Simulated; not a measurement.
Run report: C₂H₇GaO, single-point calculation

C₂H₇GaO (GaH2(OEt)), computed with RKS r2SCAN0-D4/def2-TZVP.

The geometry comes from this level: r2SCAN-D4/def2-SVP.

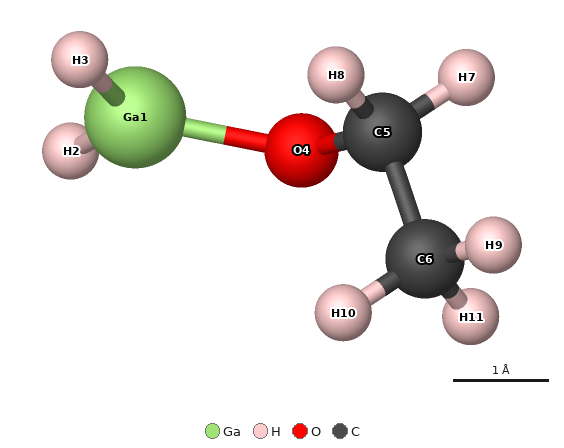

Figure 1. The structure (ball-and-stick view, seen at a tilt; atoms are numbered from 1 in the order of the input). Sticks mark near contacts.

The input
```yaml
crystal:
  periodic: [false, false, false]
  atoms:
    - {symbol: Ga, position_ang: [1.100550, 1.767833, -0.852906]}
    - {symbol: H, position_ang: [2.441737, 1.959281, -1.606965]}
    - {symbol: H, position_ang: [-0.149083, 2.695907, -0.733191]}
    - {symbol: O, position_ang: [1.006459, 0.217616, 0.027159]}
    - {symbol: C, position_ang: [-0.113585, -0.225522, 0.762479]}
    - {symbol: C, position_ang: [-0.790231, -1.391880, 0.064729]}
    - {symbol: H, position_ang: [0.234043, -0.543070, 1.764714]}
    - {symbol: H, position_ang: [-0.848435, 0.591735, 0.925370]}
    - {symbol: H, position_ang: [-1.623349, -1.785216, 0.669356]}
    - {symbol: H, position_ang: [-1.190724, -1.082008, -0.914536]}
    - {symbol: H, position_ang: [-0.067391, -2.204676, -0.106218]}
basis:
  gaussian: {orbitals: def2-TZVP, initial_orbitals: start.molden}
hamiltonian: {xc: {name: r2SCAN0}, dispersion: d4}
scf: {omitted_lower_state_checks: [starts]}
output: {orbitals: {seedname: orbitals}}
```

Hardware: 4 threads of Intel Xeon @ 2.50GHz, 180 GiB of memory available, shared host.

Run as:
```bash
dft run in.yaml --threads 4 --pin off --events-out ev --progress --plain --max-ram 3916MiB
```

The program's output
```
Functional definition: r2SCAN0
  name "r2SCAN0"
  cite "Bursch, Neugebauer, Ehlert & Grimme, J. Chem. Phys. 156, 134105 (2022) doi:10.1063/5.0086040"
  cite "Furness, Kaplan, Ning, Perdew & Sun, J. Phys. Chem. Lett. 11, 8208 (2020) doi:10.1021/acs.jpclett.0c02405"
  cite "Furness, Kaplan, Ning, Perdew & Sun, J. Phys. Chem. Lett. 11, 9248 (2020) doi:10.1021/acs.jpclett.0c03077"
  parent r2scan
  parameter a = 0.25
  parameter k0 = 0.174
  parameter k1 = 0.065
  parameter a1 = 4.9479
  exchange = (1 - a)*r2scan_x(k0 = k0, k1 = k1, a1 = a1) + a*exact_x
  correlation = r2scan_c
these checks for a lower state are left out or cut short: starts
1232 factors; their error is unknown
mean field evaluation 1: about -56610.9301 eV, gradient 6.8e0 eV
mean field evaluation 2: about -56610.9614 eV, gradient 4.4e-2 eV
mean field evaluation 4: about -56611.1436 eV, gradient 2.3e-4 eV
mean field -56611.14355707 eV, -2080.4211533111 hartree, gradient 1.8e-5 eV, S^2 0.000000; 0 other end points of the search recorded, 0 dependent functions left out
reference -56611.14356826 eV, -2080.4211537221 hartree; 29, 29 occupied and 154, 154 virtual orbitals, 1232 factors
Total energy: -56611.19948683 eV, -2080.4232086916 hartree
Checks for a lower state left out: starts
```

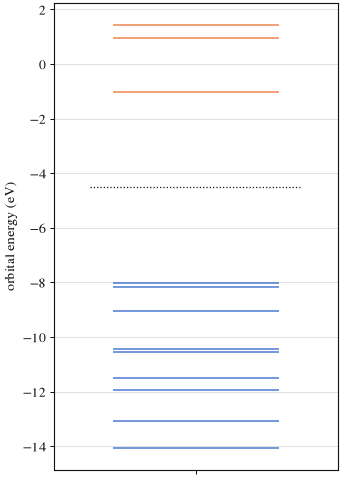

Figure 2. Orbital energies near the frontier; the dotted line parts filled from empty levels, and levels within 0.02 eV of each other stand side by side. Highest filled −8.02 eV, lowest empty −1.02 eV, 7.00 eV apart.

Results in brief

```json
{"quantity": "outcome", "value": "converged"}
{"quantity": "total energy", "value": "−56611.1995 eV"}
{"quantity": "mean-field energy", "value": "−56611.1436 eV"}
{"quantity": "dispersion energy", "value": "−0.0559 eV"}
{"quantity": "SCF solution under orbital rotations", "value": "stable"}
{"quantity": "HOMO", "value": "−8.02 eV"}
{"quantity": "LUMO", "value": "−1.02 eV"}
{"quantity": "wall time", "value": "11 s (CPU time 21 s)"}
{"quantity": "peak memory", "value": "0.45 GiB"}
```
